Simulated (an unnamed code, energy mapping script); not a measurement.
## CrI2 monolayer: energy mapping under LDA+U (1.75 eV)

Aim: the exchange couplings of CrI2 monolayer from the energies of a few collinear orders, and the ordering temperature that they give.

Program: the unnamed code. Level of theory: LDA with U = 1.75 eV on Cr d, ortho-atomic projectors; plane waves, U on orthogonalised atomic orbitals unless named otherwise, collinear spin, no spin–orbit coupling. Results are calculated unless marked as measured.

### 1. The structure

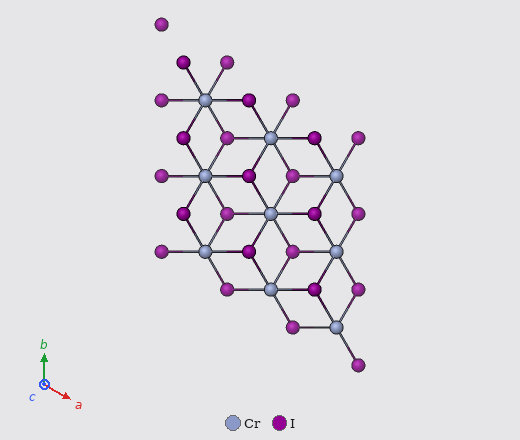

Start, viewed from above; chromium light blue, iodine purple. 3×3×1 cells are drawn. Bonds to atoms that aren't drawn are left out. Some periodic images of atoms are drawn too.

The cell holds 3 atoms: 1 Cr and 2 I. Cell: a = 4.101 Å, b = 4.101 Å, c = 18.259 Å, α = 90.0°, β = 90.0°, γ = 120.0°. It derives from CrI2. one layer cut from the bulk crystal, unrelaxed, 15 A of vacuum. Vacuum lies along c.

The cell comes from a database of computed structures, and need not be the one that the compound takes in experiment.

The U corrects the self-interaction that lets semilocal functionals spread d and f electrons too far. Its value here is typed, not computed.

### 2. One set of occupation matrices for all orders

A corrected shell can settle in several orbital fillings. One parallel run, with an occupation width a fifth wider than the orders use, therefore is to supply the occupation matrices. All orders start from them.

File input.yaml:

```yaml
crystal:
  lattice:
    - [4.101191736, 0.0, 0.0]
    - [-2.050595868, 3.551736229, 0.0]
    - [0.0, 0.0, 18.25888]
  atoms:
    - { symbol: Cr, position: [0.666667, 0.333333, 0.500291], spin: 3.0 }
    - { symbol: I, position: [3.33e-07, 0.999999667, 0.410759] }
    - { symbol: I, position: [0.333333667, 0.666666333, 0.589241] }
magnetization:
  spin_polarized: true
kpoints:
  mp_grid: { grid: [9, 9, 1] }
hamiltonian:
  xc: lda
  hubbard:
    sites: [{ species: Cr, l: d, u_eff: 1.75 }]
    projectors: ortho-atomic
scf:
  occupations: { method: fermi_dirac, width: 0.06 }
output:
  eigenvalues: true
```

Started as:

```
$ dft run input.yaml --threads 4 --pin off --max-ram 8192MiB --backend cpu --events-out ev --progress --plain --runs-dir out
```

Numbers of over 12 decimals in the logs are rounded to 6 here.

The log of the run:

```text
Engine: dft, aarch64-unknown-linux-gnu
Pseudopotentials: kind: paw
Pseudopotential: Cr, paw, valence charge 14, recommended cutoff 420 eV (normal), Cr.paw
Pseudopotential: I, paw, valence charge 17, recommended cutoff 420 eV (normal), I.paw
Functional definition: SPW92
  exchange = slater_x
  correlation = pw_c
Crystal: 3 atoms, lattice volume = 265.965 Å³
Basis set: ecut = 420 eV, 5161 PW (Γ)
Bands: 31, of which v1, the nominal top of the filled ones, is band 24 counted from 1 (23 counted from 0)
Symmetry: 6 space group operations
Space group: P3m1 (ITA 156), of the structure as read, at distance tolerance 6.4e-5 Å
Magnetic group: BNS 156.49 (UNI 1279), of the structure as read, at distance tolerance 6.4e-5 Å
k-points: 12 of 81 (time reversal used)
Non-local potential: Cr, projectors of the file, l = 0: 3, l = 1: 2, l = 2: 3, l = 3: 1
Non-local potential: I, projectors of the file, l = 0: 2, l = 1: 2, l = 2: 2, l = 3: 2
PAW form: soft (Blöchl's): semilocal exchange-correlation on the pseudo side does not see the compensation charge
PAW frozen core: Cr, regenerated for the run's functional, and the local potential with it (the file was generated under x = pbe(κ = 0.804, μ = 0.219515), c = pbe(β = 0.066725))
PAW frozen core: I, regenerated for the run's functional, and the local potential with it (the file was generated under x = pbe(κ = 0.804, μ = 0.219515), c = pbe(β = 0.066725))
PAW one-centre angular grid: Cr, 590 points (default); XC on 64 Gauss nodes
PAW one-centre angular grid: I, 590 points (default); XC on 64 Gauss nodes
Initial density: superposition of atomic densities (neutral atoms: chi_scale 0, normalization atom)
Starting moments: Σ|m| = 3 μB on 1 of 3 sites
Initial wavefunctions: pseudopotential atomic-orbital guess
Functional: x = slater, c = lda
SCF iter   1: F=—  HF=-18034.077548 eV  |F-HF|=—  |Δ(HF+E_count)|=         —  Δρ=2.04e-2 (↑1.32e-2 ↓2.04e-2)  dr2=2.81e0  dr2_m=2.34e-1  M=4.000 μB ∫|m|=4.019 μB  β_m=1.00  ethr=3.10e-3  ⟨swp⟩=11.2  Hψ=4153  notcnv=0
preconditioner: auto → none  [metal: Δε(μ)=0.040 eV  Ē_g=8.760 eV  σ=0.060 eV  W_gap=0.16  n_scr=52 (ndim 8)  ℏωp=10.2 eV  f_vac=0.625  D(μ)=3.90/eV (n_scr^D=8)  sad-step TF]
SCF iter   2: F=—  HF=-18033.925783 eV  |F-HF|=—  |Δ(HF+E_count)|=   1.52e-1  Δρ=8.93e-3 (↑4.60e-3 ↓8.93e-3)  dr2=3.41e-1  dr2_m=6.67e-2  M=4.000 μB ∫|m|=4.217 μB  β_m=1.00  ethr=3.10e-3  ⟨swp⟩=3.0  Hψ=1348  notcnv=0  defer=35
SCF iter   3: F=—  HF=-18033.904877 eV  |F-HF|=—  |Δ(HF+E_count)|=   2.09e-2  Δρ=3.31e-3 (↑3.31e-3 ↓2.88e-3)  dr2=3.96e-2  dr2_m=1.00e-2  M=4.000 μB ∫|m|=4.309 μB  β_m=1.00  ethr=7.10e-4  ⟨swp⟩=2.8  Hψ=1110  notcnv=0  defer=36
[...]
SCF iter  13: F=-18034.076724 eV  HF=-18034.076724 eV  |F-HF|=2.82e-9  |Δ(HF+E_count)|=   2.45e-8  Δρ=1.55e-6 (↑1.55e-6 ↓7.23e-7)  dr2=3.00e-9  dr2_m=2.92e-9  M=4.000 μB ∫|m|=4.383 μB  β_m=0.63  ethr=7.31e-11  ⟨swp⟩=2.2  Hψ=2338  notcnv=0
SCF iter  14: F=-18034.076725 eV  HF=-18034.076725 eV  |F-HF|=1.27e-10  |Δ(HF+E_count)|=   4.91e-9  Δρ=2.65e-7 (↑2.65e-7 ↓2.58e-7)  dr2=1.20e-10  dr2_m=1.36e-10  M=4.000 μB ∫|m|=4.383 μB  ethr=6.26e-12  ⟨swp⟩=1.0  Hψ=2264  notcnv=0
SCF 1 converged in 14 iterations: F = -18034.076725 eV  dr2 = 1.20e-10
[...]
Symmetry: 2 space group operations
k-points: 25 of 81 (time reversal used)
[...]
Starting moments: Σ|m| = 3 μB on 1 of 3 sites; this step starts from the density that it was given
[...]
an SCF along what the orbitals of the run's state read of its open shells (or to have them read: on a GPU, or by another smearing), with 4 of the crystal's symmetry operations given up (25 k-points in place of 12), reached no lower state that the run goes on to. This is no proof of a minimum
SCF converged after 14 iterations
an eigenvalue changed by more than its tolerance at an iteration that met the thresholds in force, so the SCF went on 1 time: the last check found none over its tolerance
Magnetization: 4.0000 μB (26.0000 up, 22.0000 down)
Absolute magnetization: 4.3854 μB (∫|ρ↑−ρ↓|, with the PAW one-centre terms)
Spin contamination: 0.1455 ħ² per cell (⟨S²⟩ above its minimum at these occupations)
Per-site moments (μB) at R_I (Å): [(3.806626, 1.184412), (-0.078615, 1.186897), (-0.077401, 1.184412)]
Free energy (F): -18034.076725 eV
Harris-Foulkes:  -18034.076725 eV  (|F-HF|=1.27e-10)
Internal energy: -18034.035244 eV  (E = F + TS)
E sigma→0 (E₀):  -18034.055984 eV
Entropy (-TS):   -0.041481 eV (-13.827 meV/atom)
Fermi energy:    -0.425306 eV
--- Per-component energies (eV) ---
  E_band       = -1415.419095
  E_kinetic    = 720.083947
  E_local      = -28298.545586  (includes V_loc(G=0)·N_el)
  E_nonlocal   = -80.907118
  E_hartree    = 13881.806362
  E_xc         = -389.405590
  E_vxc        = -430.220515  (∫ρ·V_xc dr)
  E_hubbard    = 0.649710  (on-site DFT+U / exact-exchange correction)
  E_vhub       = -2.918831  (the Hubbard potential's part of the band-sum identity)
  E_paw        = -10466.049884  (= ΣΔE_a)
  E_vpaw       = -1086.523722  (= ΣTr[D̂ρ^β])
  E_aug_tail   = 0.000482  (compensation charges beyond the density's cutoff)
  E_ewald      = 6596.404877
  E_core_change = 1.927555  (= ΣΔE_core)
  E_smearing   = -0.041481  (= −TS)
  E_closure    = 0.000000  (closes the sum)
  Σ components = -18034.076725   (vs F -18034.076725, Δ=0.00e0)
--- Band table (eV; the first three rows and the last of 24) ---
  k-point 0 ↑: bands = [... 20 lower, -2.5617, -2.5617, -2.2537, -1.9549, -1.9549, -0.0782, -0.0782, 2.4403, ... 3 higher]
  k-point 1 ↑: bands = [... 20 lower, -2.7426, -2.5513, -2.4444, -1.8848, -1.8600, -0.4343, -0.1453, 2.8831, ... 3 higher]
  k-point 2 ↑: bands = [... 20 lower, -3.0308, -2.5819, -2.5042, -1.9054, -1.8731, -0.7307, -0.2341, 3.3647, ... 3 higher]
  k-point 11 ↓: bands = [... 20 lower, -3.0129, -3.0085, 2.1735, 2.4232, 2.4292, 2.6589, 2.6657, 4.0592, ... 3 higher]
Occupation matrices written to <dir>
```

It took 31 s on 4 threads of Arm Neoverse V2, shared host; peak memory 1.1 GiB; 2 min of CPU time.

Numbers from this step:

| Property | Result |
| --- | --- |
| final state | ferromagnetic |
| electrons in the corrected shells | 4.821 e |
| largest moment | 3.807 μB |

### 3. Order 1: parallel, cell A of 6 atoms

Each cell gets its own parallel run on the same mesh, so that most of the mesh error cancels in the differences.

File input.yaml:

```yaml
crystal:
  lattice:
    - [4.101191736, 0.0, 0.0]
    - [-4.101191736, 7.103472458, 0.0]
    - [0.0, 0.0, 18.25888]
  atoms:
    - { symbol: Cr, position: [0.666667, 0.1666665, 0.500291], spin: 3.0 }
    - { symbol: Cr, position: [0.666667, 0.6666665, 0.500291], spin: 3.0 }
    - { symbol: I, position: [3.33e-07, 0.499999834, 0.410759] }
    - { symbol: I, position: [3.33e-07, 0.999999834, 0.410759] }
    - { symbol: I, position: [0.333333667, 0.333333166, 0.589241] }
    - { symbol: I, position: [0.333333667, 0.833333166, 0.589241] }
magnetization:
  spin_polarized: true
kpoints:
  mp_grid: { grid: [10, 5, 1] }
hamiltonian:
  xc: lda
  hubbard:
    sites:
      - { species: Cr, l: d, u_eff: 1.75 }
      - { site: 0, l: d, u_eff: 1.75, starting_ns: [{ spin: up, occupation_matrix: cr1_major }, { spin: down, occupation_matrix: cr1_minor }] }
      - { site: 1, l: d, u_eff: 1.75, starting_ns: [{ spin: up, occupation_matrix: cr1_major }, { spin: down, occupation_matrix: cr1_minor }] }
    projectors: ortho-atomic
    occupation_matrices:
      cr1_major:
        matrix:
          - [0.991, 0.0, 0.0, 0.0, 0.0]
          - [0.0, 0.82, 0.0, 0.0, 0.118]
          - [0.0, 0.0, 0.82, 0.118, 0.0]
          - [0.0, 0.0, 0.118, 0.91, 0.0]
          - [0.0, 0.118, 0.0, 0.0, 0.91]
      cr1_minor:
        matrix:
          - [0.034, 0.0, 0.0, 0.0, 0.0]
          - [0.0, 0.099, 0.0, 0.0, -0.047]
          - [0.0, 0.0, 0.099, -0.047, 0.0]
          - [0.0, 0.0, -0.047, 0.068, 0.0]
          - [0.0, -0.047, 0.0, 0.0, 0.068]
scf:
  occupations: { method: fermi_dirac, width: 0.05 }
output:
  eigenvalues: true
```

The log of the run:

```text
[...]
Crystal: 6 atoms, lattice volume = 531.931 Å³
Basis set: ecut = 420 eV, 10391 PW (Γ)
Bands: 62, of which v1, the nominal top of the filled ones, is band 48 counted from 1 (47 counted from 0)
Symmetry: 4 space group operations
[...]
k-points: 18 of 50 (time reversal used)
[...]
Starting moments: Σ|m| = 6 μB on 2 of 6 sites
[...]
SCF iter   1: F=—  HF=-36068.534500 eV  |F-HF|=—  |Δ(HF+E_count)|=         —  Δρ=2.07e-2 (↑1.35e-2 ↓2.07e-2)  dr2=5.85e0  dr2_m=4.80e-1  M=8.000 μB ∫|m|=8.045 μB  β_m=1.00  ethr=3.10e-3  ⟨swp⟩=13.1  Hψ=11686  notcnv=0  defer=11
[...]
SCF iter  13: F=-36068.141639 eV  HF=-36068.141639 eV  |F-HF|=4.60e-9  |Δ(HF+E_count)|=   1.79e-8  Δρ=1.31e-6 (↑1.31e-6 ↓6.95e-7)  dr2=4.12e-9  dr2_m=4.28e-9  M=8.000 μB ∫|m|=8.773 μB  ethr=5.84e-11  ⟨swp⟩=2.6  Hψ=6338  notcnv=0
SCF 1 converged in 13 iterations: F = -36068.141639 eV  dr2 = 4.12e-9
[...]
SCF converged after 13 iterations
Magnetization: 8.0000 μB (52.0000 up, 44.0000 down)
Absolute magnetization: 8.7772 μB (∫|ρ↑−ρ↓|, with the PAW one-centre terms)
[...]
Per-site moments (μB) at R_I (Å): [(3.807594, 1.184412), (3.807594, 1.184412), (-0.079327, 1.186897), (-0.079327, 1.186897), (-0.078108, 1.184412), (-0.078108, 1.184412)]
Free energy (F): -36068.141639 eV
[...]
Internal energy: -36068.080924 eV  (E = F + TS)
E sigma→0 (E₀):  -36068.111282 eV
Entropy (-TS):   -0.060715 eV (-10.119 meV/atom)
Fermi energy:    -0.415680 eV
[...]
--- Specified on-site occupations, and those of the state reported ---
  electrons in the specified blocks: 9.6380 specified, 9.6432 found
  site 0 (l=d) ↑: largest change of an orbital's occupation 0.0010; electrons 4.4510 specified, 4.4525 found; spectral distance 0.0014
[...]
site 1 (l=d) ↓: largest change of an orbital's occupation 0.0006; electrons 0.3680 specified, 0.3691 found; spectral distance 0.0009
[...]
--- Band table (eV; the first three rows and the last of 36) ---
  k-point 0 ↑: bands = [... 44 lower, -2.5604, -2.2925, -2.2517, -2.1721, -1.9560, -1.9560, -0.2676, -0.2265, ... 10 higher]
  k-point 1 ↑: bands = [... 44 lower, -2.5610, -2.4327, -2.2062, -2.0797, -1.8928, -1.8656, -0.3822, -0.3725, ... 10 higher]
  k-point 2 ↑: bands = [... 44 lower, -2.5309, -2.4964, -2.0233, -1.9389, -1.8850, -1.8597, -0.7191, -0.6154, ... 10 higher]
  k-point 17 ↓: bands = [... 44 lower, 1.9882, 1.9882, 2.3225, 2.3225, 2.3441, 2.3441, 2.7131, 2.7131, ... 10 higher]
Occupation matrices written to <dir>
```

Wall time 44 s (4 threads); peak memory 1.6 GiB.

Spin moment in the sphere by atom:

```tsv
atom	spin moment in the sphere (μB)
Cr1	3.81
Cr2	3.81
I3	-0.08
I4	-0.08
I5	-0.08
I6	-0.08
```

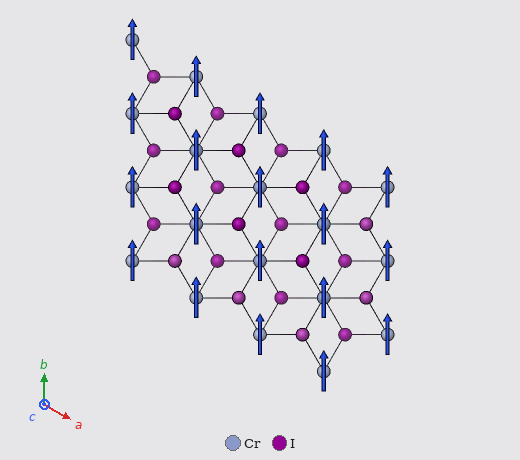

Spin moment in the sphere as arrows, the longest 3.81 μB. Up and down stand for the sign. Arrows give size and sign along the axis of quantisation, drawn up and down the page. 3×1×1 cells are drawn. Some periodic images of atoms are drawn too.

The run ends ferromagnetic.

### 4. Compensated +− start in cell A (6 atoms)

This order reverses 4 of the 6 neighbours at 4.10 Å and 4 of the 6 neighbours at 7.10 Å, counted for an average magnetic atom.

input.yaml: that of step 3 with these lines changed.

```diff
@@ -7,3 +7,3 @@
     - { symbol: Cr, position: [0.666667, 0.1666665, 0.500291], spin: 3.0 }
-    - { symbol: Cr, position: [0.666667, 0.6666665, 0.500291], spin: 3.0 }
+    - { symbol: Cr, position: [0.666667, 0.6666665, 0.500291], spin: -3.0 }
     - { symbol: I, position: [3.33e-07, 0.499999834, 0.410759] }
@@ -22,3 +22,3 @@
       - { site: 0, l: d, u_eff: 1.75, starting_ns: [{ spin: up, occupation_matrix: cr1_major }, { spin: down, occupation_matrix: cr1_minor }] }
-      - { site: 1, l: d, u_eff: 1.75, starting_ns: [{ spin: up, occupation_matrix: cr1_major }, { spin: down, occupation_matrix: cr1_minor }] }
+      - { site: 1, l: d, u_eff: 1.75, starting_ns: [{ spin: up, occupation_matrix: cr1_minor }, { spin: down, occupation_matrix: cr1_major }] }
     projectors: ortho-atomic
```

The log of the run:

```text
[...]
Crystal: 6 atoms, lattice volume = 531.931 Å³
Basis set: ecut = 420 eV, 10391 PW (Γ)
Bands: 62, of which v1, the nominal top of the filled ones, is band 48 counted from 1 (47 counted from 0)
Symmetry: 2 space group operations
[...]
k-points: 18 of 50 (time reversal used)
[...]
Starting moments: Σ|m| = 6 μB on 2 of 6 sites
Starting magnetic order: antiferromagnet; a translation exchanges its spin sublattices: spin-degenerate at every k-point
[...]
SCF iter   1: F=—  HF=-36068.558014 eV  |F-HF|=—  |Δ(HF+E_count)|=         —  Δρ=1.75e-2 (↑1.75e-2 ↓1.75e-2)  dr2=6.01e0  dr2_m=4.45e-1  M=0.000 μB ∫|m|=7.827 μB  β_m=1.00  ethr=3.10e-3  ⟨swp⟩=8.3  Hψ=5042  notcnv=0  defer=67
[...]
SCF iter  17: F=-36068.114172 eV  HF=-36068.114172 eV  |F-HF|=1.67e-10  |Δ(HF+E_count)|=  7.06e-10  Δρ=1.70e-7 (↑1.70e-7 ↓1.70e-7)  dr2=1.52e-10  dr2_m=1.03e-10  M=0.000 μB ∫|m|=8.598 μB  ethr=5.28e-12  ⟨swp⟩=1.0  Hψ=3022  notcnv=0
SCF 1 converged in 17 iterations: F = -36068.114172 eV  dr2 = 1.52e-10
[...]
SCF converged after 17 iterations
[...]
Magnetization: 0.0000 μB (48.0000 up, 48.0000 down)
Absolute magnetization: 8.5991 μB (∫|ρ↑−ρ↓|, with the PAW one-centre terms)
[...]
Per-site moments (μB) at R_I (Å): [(3.772005, 1.184412), (-3.772005, 1.184412), (0.00583288, 1.186897), (-0.00583288, 1.186897), (-0.00563044, 1.184412), (0.00563044, 1.184412)]
Free energy (F): -36068.114172 eV
[...]
Internal energy: -36068.062912 eV  (E = F + TS)
E sigma→0 (E₀):  -36068.088542 eV
Entropy (-TS):   -0.051260 eV (-8.543 meV/atom)
Fermi energy:    -0.461404 eV
[...]
--- Specified on-site occupations, and those of the state reported ---
  electrons in the specified blocks: 9.6380 specified, 9.6456 found
[...]
--- Band table (eV; the first three rows and the last of 36) ---
  k-point 0 ↑: bands = [... 44 lower, -2.0838, -1.9529, -1.9357, -0.3571, -0.1722, 1.6655, 1.9676, 2.3359, ... 10 higher]
  k-point 1 ↑: bands = [... 44 lower, -2.2228, -1.9536, -1.9079, -0.3514, -0.3357, 1.6641, 2.1576, 2.3251, ... 10 higher]
  k-point 2 ↑: bands = [... 44 lower, -2.4038, -1.9306, -1.9264, -0.6074, -0.3016, 1.6583, 2.3046, 2.3064, ... 10 higher]
  k-point 17 ↓: bands = [... 44 lower, -2.3158, -2.1787, -1.9977, -0.6287, -0.4014, 2.0439, 2.1248, 2.1961, ... 10 higher]
Occupation matrices written to <dir>
```

It took 30 s on 4 threads; peak memory 1.5 GiB.

Spin moment in the sphere by atom:

```tsv
atom	spin moment in the sphere (μB)
Cr1	3.77
Cr2	-3.77
I3	0.01
I4	-0.01
I5	-0.01
I6	0.01
```

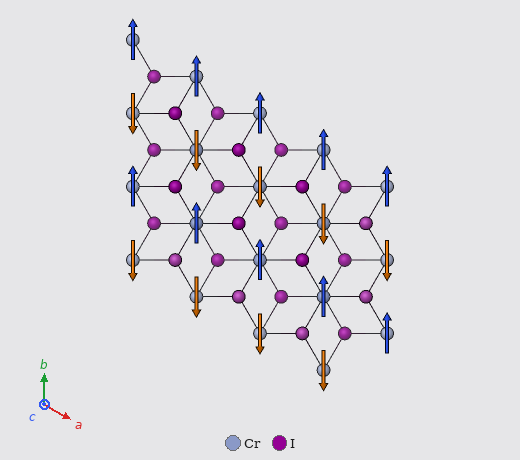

Spin moment in the sphere as arrows, the longest 3.77 μB. Up and down stand for the sign. Arrows give size and sign along the axis of quantisation, drawn up and down the page. The two directions have two colours. 3×1×1 cells are drawn. Some periodic images of atoms are drawn too.

The run ends antiferromagnetic, 11.37 meV a magnetic atom above the parallel order of its cell, a difference that unlike orbital or electronic states can set, not exchange alone (energies taken at zero occupation width, not the printed F).

### 5. Order 3: parallel, cell B of 9 atoms

The parallel order again, as the reference for this cell.

File input.yaml:

```yaml
crystal:
  lattice:
    - [0.0, 7.103472458, 0.0]
    - [-6.151787604, 10.655208687, 0.0]
    - [0.0, 0.0, 18.25888]
  atoms:
    - { symbol: Cr, position: [0.666667, 0.666666333, 0.500291], spin: 3.0 }
    - { symbol: Cr, position: [0.666667, 0.999999667, 0.500291], spin: 3.0 }
    - { symbol: Cr, position: [0.666667, 0.333333, 0.500291], spin: 3.0 }
    - { symbol: I, position: [3.33e-07, 0.333333, 0.410759] }
    - { symbol: I, position: [3.33e-07, 0.666666334, 0.410759] }
    - { symbol: I, position: [3.33e-07, 0.999999667, 0.410759] }
    - { symbol: I, position: [0.333333667, 0.999999666, 0.589241] }
    - { symbol: I, position: [0.333333667, 0.333333, 0.589241] }
    - { symbol: I, position: [0.333333667, 0.666666333, 0.589241] }
magnetization:
  spin_polarized: true
kpoints:
  mp_grid: { grid: [9, 9, 1] }
hamiltonian:
  xc: lda
  hubbard:
    sites:
      - { species: Cr, l: d, u_eff: 1.75 }
      - { site: 0, l: d, u_eff: 1.75, starting_ns: [{ spin: up, occupation_matrix: cr1_major }, { spin: down, occupation_matrix: cr1_minor }] }
      - { site: 1, l: d, u_eff: 1.75, starting_ns: [{ spin: up, occupation_matrix: cr1_major }, { spin: down, occupation_matrix: cr1_minor }] }
      - { site: 2, l: d, u_eff: 1.75, starting_ns: [{ spin: up, occupation_matrix: cr1_major }, { spin: down, occupation_matrix: cr1_minor }] }
    projectors: ortho-atomic
    occupation_matrices:
      cr1_major:
        matrix:
          - [0.991, 0.0, 0.0, 0.0, 0.0]
          - [0.0, 0.82, 0.0, 0.0, 0.118]
          - [0.0, 0.0, 0.82, 0.118, 0.0]
          - [0.0, 0.0, 0.118, 0.91, 0.0]
          - [0.0, 0.118, 0.0, 0.0, 0.91]
      cr1_minor:
        matrix:
          - [0.034, 0.0, 0.0, 0.0, 0.0]
          - [0.0, 0.099, 0.0, 0.0, -0.047]
          - [0.0, 0.0, 0.099, -0.047, 0.0]
          - [0.0, 0.0, -0.047, 0.068, 0.0]
          - [0.0, -0.047, 0.0, 0.0, 0.068]
scf:
  occupations: { method: fermi_dirac, width: 0.05 }
output:
  eigenvalues: true
```

The log of the run:

```text
[...]
Crystal: 9 atoms, lattice volume = 797.896 Å³
Basis set: ecut = 420 eV, 15583 PW (Γ)
Bands: 92, of which v1, the nominal top of the filled ones, is band 72 counted from 1 (71 counted from 0)
Symmetry: 18 space group operations
[...]
k-points: 12 of 81 (time reversal used)
[...]
Starting moments: Σ|m| = 9 μB on 3 of 9 sites
[...]
k-point 1 ↑: bands = [... 68 lower, -2.3785, -2.1298, -2.1094, -2.0351, -2.0084, -1.9230, -1.8974, -0.6580, ... 16 higher]
  k-point 2 ↑: bands = [... 68 lower, -2.3190, -2.2274, -2.1747, -2.0690, -1.9630, -1.8770, -1.8528, -0.7215, ... 16 higher]
  k-point 11 ↓: bands = [... 68 lower, 1.5134, 2.4509, 2.4509, 2.4509, 2.5105, 2.5105, 2.5105, 2.6949, ... 16 higher]
Occupation matrices written to <dir>
[key lines of the parts left out:]
SCF converged after 14 iterations
Magnetization: 12.0000 μB (78.0000 up, 66.0000 down)
Free energy (F): -54102.217170 eV
Fermi energy:    -0.417881 eV
```

The job ended after 86 s (4 threads; peak memory 2.7 GiB).

The run ends ferromagnetic. For each magnetic atom its energy differs from the parallel run of the first cell by -2.72 meV, an error that one common reference would have brought in.

(Continued in part 2 of 2.)

[Logs and program files are shortened in this print: banners, set-up blocks, solver, clock and traceback lines can be left out without a mark of their own.]

[Logs are printed without paths, hosts, clocks, repeated set-up lines and the standing remarks that a program may print on its own settings, such as how far it seeks lower states.]

[Hosts, paths, dates, database ids (printed as entryN), source tags and the programs' standing remarks are cut or masked in the printed files.]

[Where a cell is said to come from a database of computed structures, the database is the Materials Project.]
